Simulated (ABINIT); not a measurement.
# Mg2Ge (Fm-3m): changed settings of a GW run in ABINIT, part 2 of 2

What do changed inputs do to GW on Mg2Ge (Fm-3m)?

ABINIT 10.8.3; PBE and many-body steps on it, plane waves. Known limits of the many-body steps: not at the basis limit; mesh may overstate the screening; no spin-orbit coupling; coarse k mesh.

So far. Step 3 (Base): The gap on the mesh goes from 0.13 eV to 0.40 eV, a correction of +0.27 eV. Step 4 (Broadening of the poles): Against G0W0 in ABINIT (4×4×4 mesh, 107 bands, screening to 136.1 eV, Godby-Needs plasmon pole), the gap moves by +0.000 eV.

The database entry behind the starting cell differs from later determinations by our own check (0.1 to 0.3 % short, probably kX units), so it need not match the best structure at ambient conditions.

**6. Fewer bands in the self-energy**

Level of this step: G0W0 on PBE, plane waves, norm-conserving pseudopotentials (ABINIT).

File run.abi:

```
acell 3*1.0 Angstrom
rprim 
  -0.000000000000 3.189000000000 3.189000000000
  3.189000000000 -0.000000000000 3.189000000000
  3.189000000000 3.189000000000 -0.000000000000
ntypat 2
znucl 12 32
natom 3
typat 1 1 2
xred 
  0.250000000000 0.250000000000 0.250000000000
  0.750000000000 0.750000000000 0.750000000000
  0.000000000000 0.000000000000 0.000000000000
pp_dirpath "pseudos"
pseudos "Mg.upf, Ge.upf"
ecut 56
ngkpt 4 4 4
nshiftk 1
shiftk 0 0 0
kptopt 1
chksymbreak 0
istwfk *1
occopt 1
irdwfk 1
optdriver 4
nband 31
gwcalctyp 0
ecutsigx 56
symsigma 1
nkptgw 2
kptgw 
  0.0000000000 0.0000000000 0.0000000000
  0.5000000000 0.5000000000 0.0000000000
bdgw 
  19 25
  20 23
ecuteps 5
irdscr 1
ppmodel 1
indata_prefix "in"
outdata_prefix "out"
tmpdata_prefix "tmp"
```

Launch:

```bash
$ OMP_NUM_THREADS=1 mpirun -n 8 abinit run.abi > log
```

What it wrote:

```text
.Version 10.8.3 of ABINIT. v10.8.2 released Aug 2026.

 Symmetries : space group Fm -3 m (#225); Bravais cF (face-center cubic)
[... echo of the input left out ...]
== DATASET  1 ==================================================================
-   mpi_nproc: 8, omp_nthreads: 1 (-1 if OMP is not activated)

--- !DatasetInfo
iteration_state: {dtset: 1, }
dimensions: {natom: 3, nkpt: 8, mband: 31, nsppol: 1, nspinor: 1, nspden: 1, mpw: 8801, }
cutoff_energies: {ecut:  56.0, pawecutdg:  -1.0, }
electrons: {nelect:   4.20000000E+01, charge:   0.00000000E+00, occopt:   1.00000000E+00, tsmear:   1.00000000E-02, }

 SIGMA: Calculation of the GW corrections

 Based on a program developped by R.W. Godby, V. Olevano, G. Onida, and L. Reining.
 Incorporated in ABINIT by V. Olevano, G.-M. Rignanese, and M. Torrent.
.Using double precision arithmetic ; gwpc =  8

[... cell and pseudopotentials left out ...]
--------------------------------------------------------------------------------

 ==== K-mesh for the wavefunctions ====
 Number of points in the irreducible wedge :     8
[... list of points left out ...]
 Together with 48 symmetry operations and time-reversal symmetry
 yields    64 points in the full Brillouin Zone.

 ==== Q-mesh for screening function ====
 Number of points in the irreducible wedge :     8
[... list of points left out ...]
 Together with 48 symmetry operations and time-reversal symmetry
 yields    64 points in the full Brillouin Zone.

 vcoul_init : cutoff-mode = AUXILIARY_FUNCTION
 q-points for optical limit:   1
     1)      0.000010    0.000020    0.000030
 setmesh: FFT mesh size selected  =    60x   60x   60
          total number of points  =       216000

 Number of electrons calculated from density =   42.0000; Expected =   42.0000
[...]
number of omega for Sigma on real axis              0
 max omega for Sigma on real axis  [eV]           0.00
 zcut for avoiding poles [eV]                     0.10

 EPSILON^-1 parameters (SCR file):
 dimension of the eps^-1 matrix on file            259
 dimension of the eps^-1 matrix used               259
 number of plane-waves for wavefunctions          8801
 number of bands                                   107
 number of q-points in IBZ                           8
 number of frequencies                               2
 number of real frequencies                          1
 number of imag frequencies                          1

 matrix elements of self-energy operator (all in [eV])

 Perturbative Calculation

--- !SelfEnergy_ee
iteration_state: {dtset: 1, }
kpoint     : [   0.000,    0.000,    0.000, ]
spin       : 1
KS_gap     :    1.045
QP_gap     :    1.445
Delta_QP_KS:    0.399
data: !SigmaeeData |
     Band     E0 <VxcDFT>   SigX SigC(E0)      Z dSigC/dE  Sig(E)    E-E0       E
       19   4.964 -11.379 -12.605   2.031   0.793  -0.261 -10.740   0.639   5.603
       20   4.964 -11.379 -12.605   2.031   0.793  -0.261 -10.740   0.639   5.603
       21   4.964 -11.379 -12.605   2.031   0.793  -0.261 -10.740   0.639   5.603
[...]
--- !SelfEnergy_ee
iteration_state: {dtset: 1, }
kpoint     : [   0.500,    0.500,    0.000, ]
spin       : 1
KS_gap     :    2.156
QP_gap     :    2.404
Delta_QP_KS:    0.248
data: !SigmaeeData |
     Band     E0 <VxcDFT>   SigX SigC(E0)      Z dSigC/dE  Sig(E)    E-E0       E
[...]
22   5.099  -8.133  -4.808  -2.678   0.801  -0.249  -7.615   0.519   5.617
       23   5.507  -9.743  -6.202  -2.542   0.797  -0.255  -8.947   0.796   6.303

== END DATASET(S) ==============================================================
================================================================================

 -outvars: echo values of variables after computation  --------
           etotal      0.0000000000E+00
            nband          31
             nkpt           8
          spgroup         225
 [... the other variables as echoed above ...]

 Calculation completed.
```

It took 4.6 s on 8 MPI ranks of AMD EPYC 9R45, shared host; peak memory 3 GiB.

Numbers from this step:

```
G0W0 gap on the points computed              : 0.01400 eV
starting gap on the mesh                     : 0.1350 eV
k of the valence top                         : 0, 0, 0
k of the conduction bottom                   : 0.5, 0.5, 0
Z at the valence top                         : 0.793
Z at the conduction bottom                   : 0.801
least direct G0W0 gap on the computed points : 1.444 eV
```

**7. Smaller part of the screening matrix**

run.abi, as its differences from that of step 6:

```diff
@@ -25,3 +25,3 @@
 optdriver 4
-nband 31
+nband 107
 gwcalctyp 0
@@ -36,3 +36,3 @@
   20 23
-ecuteps 5
+ecuteps 1.2
 irdscr 1
```

What it wrote:

```text
.Version 10.8.3 of ABINIT. v10.8.2 released Aug 2026.

 Symmetries : space group Fm -3 m (#225); Bravais cF (face-center cubic)
[... echo of the input left out ...]
== DATASET  1 ==================================================================
-   mpi_nproc: 8, omp_nthreads: 1 (-1 if OMP is not activated)

--- !DatasetInfo
iteration_state: {dtset: 1, }
dimensions: {natom: 3, nkpt: 8, mband: 107, nsppol: 1, nspinor: 1, nspden: 1, mpw: 8801, }
cutoff_energies: {ecut:  56.0, pawecutdg:  -1.0, }
electrons: {nelect:   4.20000000E+01, charge:   0.00000000E+00, occopt:   1.00000000E+00, tsmear:   1.00000000E-02, }

 SIGMA: Calculation of the GW corrections

 Based on a program developped by R.W. Godby, V. Olevano, G. Onida, and L. Reining.
 Incorporated in ABINIT by V. Olevano, G.-M. Rignanese, and M. Torrent.
.Using double precision arithmetic ; gwpc =  8

[... cell and pseudopotentials left out ...]
--------------------------------------------------------------------------------

 ==== K-mesh for the wavefunctions ====
 Number of points in the irreducible wedge :     8
[... list of points left out ...]
 Together with 48 symmetry operations and time-reversal symmetry
 yields    64 points in the full Brillouin Zone.

 ==== Q-mesh for screening function ====
 Number of points in the irreducible wedge :     8
[... list of points left out ...]
 Together with 48 symmetry operations and time-reversal symmetry
 yields    64 points in the full Brillouin Zone.

 vcoul_init : cutoff-mode = AUXILIARY_FUNCTION
 q-points for optical limit:   1
     1)      0.000010    0.000020    0.000030
 setmesh: FFT mesh size selected  =    60x   60x   60
          total number of points  =       216000

 Number of electrons calculated from density =   42.0000; Expected =   42.0000
[...]
number of omega for Sigma on real axis              0
 max omega for Sigma on real axis  [eV]           0.00
 zcut for avoiding poles [eV]                     0.10

 EPSILON^-1 parameters (SCR file):
 dimension of the eps^-1 matrix on file            259
 dimension of the eps^-1 matrix used                27
 number of plane-waves for wavefunctions          8801
 number of bands                                   107
 number of q-points in IBZ                           8
 number of frequencies                               2
 number of real frequencies                          1
 number of imag frequencies                          1

 matrix elements of self-energy operator (all in [eV])

 Perturbative Calculation

--- !SelfEnergy_ee
iteration_state: {dtset: 1, }
kpoint     : [   0.000,    0.000,    0.000, ]
spin       : 1
KS_gap     :    1.045
QP_gap     :    1.393
Delta_QP_KS:    0.348
data: !SigmaeeData |
     Band     E0 <VxcDFT>   SigX SigC(E0)      Z dSigC/dE  Sig(E)    E-E0       E
       19   4.964 -11.379 -12.605   1.175   0.785  -0.274 -11.419  -0.040   4.924
       20   4.964 -11.379 -12.605   1.175   0.785  -0.274 -11.419  -0.040   4.924
       21   4.964 -11.379 -12.605   1.175   0.785  -0.274 -11.419  -0.040   4.924
[...]
--- !SelfEnergy_ee
iteration_state: {dtset: 1, }
kpoint     : [   0.500,    0.500,    0.000, ]
spin       : 1
KS_gap     :    2.156
QP_gap     :    2.313
Delta_QP_KS:    0.156
data: !SigmaeeData |
     Band     E0 <VxcDFT>   SigX SigC(E0)      Z dSigC/dE  Sig(E)    E-E0       E
[...]
22   5.099  -8.133  -4.808  -3.397   0.791  -0.263  -8.190  -0.056   5.042
       23   5.507  -9.743  -6.202  -3.293   0.787  -0.270  -9.547   0.195   5.703

== END DATASET(S) ==============================================================
================================================================================

 -outvars: echo values of variables after computation  --------
           etotal      0.0000000000E+00
            nband         107
             nkpt           8
          spgroup         225
 [... the other variables as echoed above ...]

 Calculation completed.
```

It took 3.8 s on 8 MPI ranks; peak memory 2.8 GiB; 29 s of CPU time.

Numbers from this step:

```
G0W0 gap on the points computed              : 0.1180 eV
starting gap on the mesh                     : 0.1350 eV
k of the valence top                         : 0, 0, 0
k of the conduction bottom                   : 0.5, 0.5, 0
Z at the valence top                         : 0.785
Z at the conduction bottom                   : 0.791
least direct G0W0 gap on the computed points : 1.394 eV
```

**8. Screening cutoff above the file's**

run.abi, as its differences from that of step 7:

```diff
@@ -36,3 +36,3 @@
   20 23
-ecuteps 1.2
+ecuteps 20
 irdscr 1
```

What it wrote:

```text
.Version 10.8.3 of ABINIT. v10.8.2 released Aug 2026.

 Symmetries : space group Fm -3 m (#225); Bravais cF (face-center cubic)
[... echo of the input left out ...]
== DATASET  1 ==================================================================
-   mpi_nproc: 8, omp_nthreads: 1 (-1 if OMP is not activated)

--- !DatasetInfo
iteration_state: {dtset: 1, }
dimensions: {natom: 3, nkpt: 8, mband: 107, nsppol: 1, nspinor: 1, nspden: 1, mpw: 8801, }
cutoff_energies: {ecut:  56.0, pawecutdg:  -1.0, }
electrons: {nelect:   4.20000000E+01, charge:   0.00000000E+00, occopt:   1.00000000E+00, tsmear:   1.00000000E-02, }

 SIGMA: Calculation of the GW corrections

 Based on a program developped by R.W. Godby, V. Olevano, G. Onida, and L. Reining.
 Incorporated in ABINIT by V. Olevano, G.-M. Rignanese, and M. Torrent.
.Using double precision arithmetic ; gwpc =  8

[... cell and pseudopotentials left out ...]
--------------------------------------------------------------------------------

 ==== K-mesh for the wavefunctions ====
 Number of points in the irreducible wedge :     8
[... list of points left out ...]
 Together with 48 symmetry operations and time-reversal symmetry
 yields    64 points in the full Brillouin Zone.

 ==== Q-mesh for screening function ====
 Number of points in the irreducible wedge :     8
[... list of points left out ...]
 Together with 48 symmetry operations and time-reversal symmetry
 yields    64 points in the full Brillouin Zone.

 vcoul_init : cutoff-mode = AUXILIARY_FUNCTION
 q-points for optical limit:   1
     1)      0.000010    0.000020    0.000030
 setmesh: FFT mesh size selected  =    60x   60x   60
          total number of points  =       216000

 Number of electrons calculated from density =   42.0000; Expected =   42.0000
[...]
number of omega for Sigma on real axis              0
 max omega for Sigma on real axis  [eV]           0.00
 zcut for avoiding poles [eV]                     0.10

 EPSILON^-1 parameters (SCR file):
 dimension of the eps^-1 matrix on file            259
 dimension of the eps^-1 matrix used               259
 number of plane-waves for wavefunctions          8801
 number of bands                                   107
 number of q-points in IBZ                           8
 number of frequencies                               2
 number of real frequencies                          1
 number of imag frequencies                          1

 matrix elements of self-energy operator (all in [eV])

 Perturbative Calculation

--- !SelfEnergy_ee
iteration_state: {dtset: 1, }
kpoint     : [   0.000,    0.000,    0.000, ]
spin       : 1
KS_gap     :    1.045
QP_gap     :    1.602
Delta_QP_KS:    0.557
data: !SigmaeeData |
     Band     E0 <VxcDFT>   SigX SigC(E0)      Z dSigC/dE  Sig(E)    E-E0       E
       19   4.964 -11.379 -12.605   0.766   0.776  -0.289 -11.735  -0.356   4.608
       20   4.964 -11.379 -12.605   0.766   0.776  -0.289 -11.735  -0.356   4.608
       21   4.964 -11.379 -12.605   0.766   0.776  -0.289 -11.735  -0.356   4.608
[...]
--- !SelfEnergy_ee
iteration_state: {dtset: 1, }
kpoint     : [   0.500,    0.500,    0.000, ]
spin       : 1
KS_gap     :    2.156
QP_gap     :    2.536
Delta_QP_KS:    0.379
data: !SigmaeeData |
     Band     E0 <VxcDFT>   SigX SigC(E0)      Z dSigC/dE  Sig(E)    E-E0       E
[...]
22   5.099  -8.133  -4.808  -3.440   0.789  -0.267  -8.223  -0.090   5.009
       23   5.507  -9.743  -6.202  -3.498   0.783  -0.278  -9.709   0.034   5.541

== END DATASET(S) ==============================================================
================================================================================

 -outvars: echo values of variables after computation  --------
           etotal      0.0000000000E+00
            nband         107
             nkpt           8
          spgroup         225
 [... the other variables as echoed above ...]

 Calculation completed.
```

The job ended after 7.2 s (8 MPI ranks; peak memory 2.8 GiB).

The run ended normally, though the input holds a fault or crude settings.

The fault put into this input: screening cutoff above the file's. It printed a gap of 0.40 eV, the value of the sound run: the program fell back on what its files hold, so an unchanged gap is no proof of convergence.

**9. Point off the mesh**

run.abi, as its differences from that of step 8:

```diff
@@ -29,10 +29,8 @@
 symsigma 1
-nkptgw 2
+nkptgw 1
 kptgw 
-  0.0000000000 0.0000000000 0.0000000000
-  0.5000000000 0.5000000000 0.0000000000
+  0.137 0.291 0
 bdgw 
-  19 25
-  20 23
-ecuteps 20
+  21 22
+ecuteps 5
 irdscr 1
```

What it wrote:

```text
.Version 10.8.3 of ABINIT. v10.8.2 released Aug 2026.

 Symmetries : space group Fm -3 m (#225); Bravais cF (face-center cubic)
================================================================================
 Values of the parameters that define the memory need of the present run
     intxc =       0    ionmov =       0      iscf =       7    lmnmax =       6
     lnmax =       6     mgfft =      60  mpssoang =       3    mqgrid =    3001
     natom =       3  nloc_mem =       1    nspden =       1   nspinor =       1
    nsppol =       1      nsym =      48    n1xccc =    2501    ntypat =       2
    occopt =       1   xclevel =       2
-    mband =         107        mffmem =           1         mkmem =           1
       mpw =        8801          nfft =      216000          nkpt =           8
================================================================================
  Rough estimation (10% accuracy) of disk space for files :
================================================================================

--------------------------------------------------------------------------------
------------- Echo of variables that govern the present computation ------------
--------------------------------------------------------------------------------
 -outvars: echo values of preprocessed input variables --------
            acell      1.8897261259E+00  1.8897261259E+00  1.8897261259E+00 Bohr

             bdgw          21      22
      chksymbreak           0
             ecut      5.60000000E+01 Hartree
          ecuteps      5.00000000E+00 Hartree
         ecutsigx      5.60000000E+01 Hartree
          ecutwfn      5.60000000E+01 Hartree
-          fftalg         312
           irdscr           1
           irdwfk           1

              ixc     -101130
[...]
- Mg Generated using ONCVPSP code by D. R. Hamann
- 12.00000  10.00000  171031                  znucl, zion, pspdat
12 -101130 1 -1 1510                          pspcod,pspxc,lmax,lloc,mmax
     nproj     2     2     0
  pspatm : epsatm=    9.22893308
         --- l  ekb(1:nproj) -->
[...]
pspatm: atomic psp has been read  and splines computed

- Ge Generated using ONCVPSP code by D. R. Hamann
- 32.00000  22.00000  171031                  znucl, zion, pspdat
12 -101130 2 -1 1560                          pspcod,pspxc,lmax,lloc,mmax
     nproj     2     2     2
  pspatm : epsatm=   22.66992952
         --- l  ekb(1:nproj) -->
[...]
1   -6.573700   -1.731423
             2  -11.325254   -4.034754
 pspatm: atomic psp has been read  and splines computed

   1.72736742E+03                                ecore*ucvol(ha*bohr**3)
--------------------------------------------------------------------------------

 ==== K-mesh for the wavefunctions ====
 Number of points in the irreducible wedge :     8
 Reduced coordinates and weights :

     1)     0.00000000E+00  0.00000000E+00  0.00000000E+00       0.01563
     2)     2.50000000E-01  0.00000000E+00  0.00000000E+00       0.12500
     3)     5.00000000E-01  0.00000000E+00  0.00000000E+00       0.06250
[...]
7)     5.00000000E-01  5.00000000E-01  0.00000000E+00       0.04688
     8)    -2.50000000E-01  5.00000000E-01  2.50000000E-01       0.09375

 Together with 48 symmetry operations and time-reversal symmetry
 yields    64 points in the full Brillouin Zone.

--- !ERROR
message: |
    k-point [ 1.3700E-01,  2.9100E-01,  0.0000E+00]  not in the list of k points treated in the preparatory SCF run.
     Change kptgw, or shiftk of previous run.

--- !ERROR
message: |
    k-point [ 1.3700E-01,  2.9100E-01,  0.0000E+00]  not in the list of k points treated in the preparatory SCF run.
     Change kptgw, or shiftk of previous run.

--- from the log ---
k-point [ 1.3700E-01,  2.9100E-01,  0.0000E+00]  not in the list of k points treated in the preparatory SCF run.
     Change kptgw, or shiftk of previous run.
```

The job ended after 1.6 s (8 MPI ranks; peak memory 0.06 GiB).

The run stopped with an error after 1.6 s.

The program's words: k-point [ 1.3700E-01,  2.9100E-01,  0.0000E+00]  not in the list of k points treated in the preparatory SCF run. Change kptgw, or shiftk of previous run.

The fault put into this input: point off the mesh.

**10. Side by side**

Times are wall times on 8 MPI ranks of AMD EPYC 9R45, shared host, good to a factor of about two. A run's time includes the screening step that it read.

```
                                 run   mesh  bands  screening cutoff (eV)  DFT gap (eV)  gap on the mesh (eV)  direct (eV)  ε∞ used  time
                                base  4×4×4    107                  136.1         0.135                 0.401        1.602    37.32  36 s
             broadening of the poles  4×4×4    107                  136.1         0.135                 0.401        1.602    37.32  36 s
                     exchange cutoff  4×4×4    107                  136.1         0.135                 0.405        1.607    37.32  37 s
      fewer bands in the self-energy  4×4×4     31                  136.1         0.135                 0.014        1.444    37.32  33 s
smaller part of the screening matrix  4×4×4    107                   32.7         0.135                 0.118        1.394    37.32  32 s
```

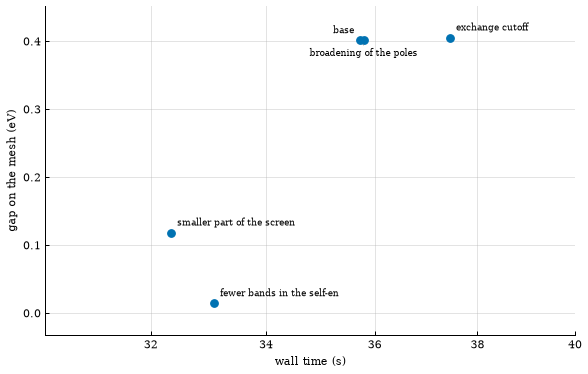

Result against wall time.

**11. What came out**

- base: 0.401 eV
- broadening of the poles: 0.401 eV
- exchange cutoff: 0.405 eV
- fewer bands in the self-energy: 0.014 eV
- smaller part of the screening matrix: 0.118 eV
- known limits: not at the basis limit; mesh may overstate the screening; no spin-orbit coupling; coarse k mesh

What this shows: Broadening of the poles: no change against base (keys changed: zcut). Exchange cutoff: +0.004 eV against base (keys changed: ecutsigx). Fewer bands in the self-energy: −0.387 eV against base (keys changed: nband). Smaller part of the screening matrix: −0.283 eV against base (keys changed: ecuteps). Bands and cutoff are finite, so the gap is not at the basis limit. The miss can reach some tenths of an eV and take either sign; the mesh is an error of its own. In the G0W0 runs levels were corrected at 2 k points alone, so a gap called «on the mesh» is the least over those, and an edge elsewhere would be missed. The 4×4×4 mesh is coarse for this cell, which bears on the long-range parts of exchange and screening. For the PBE start: The RPA ε∞ on this mesh reaches over 25; with a narrow direct gap a coarse mesh can overstate it, and the correction is then too small. The many-body steps are scalar-relativistic: spin-orbit coupling is not in them.

[Paths, hosts, dates, memory and timing lines, banners, echoed tables and standing remarks are left out of the program output.]

[Logs are printed without paths, hosts, clocks, repeated set-up lines and the standing remarks that a program may print on its own settings, such as how far it seeks lower states.]

[Runs of the session that timed out or met a known fault of the program may be left out.]

[Hosts, paths, dates, database ids (printed as entryN), source tags and the programs' standing remarks are cut or masked in the printed files.]

[G0W0 gaps are taken among the corrected bands and points alone; a level outside them can change the order at an edge.]

[Where the unnamed code stands beside ABINIT at settings called matched, ABINIT's density can come from a denser mesh and the files from another edition; pairs whose starting gaps differed by over 0.03 eV were left out, so agreement reads better than it is.]
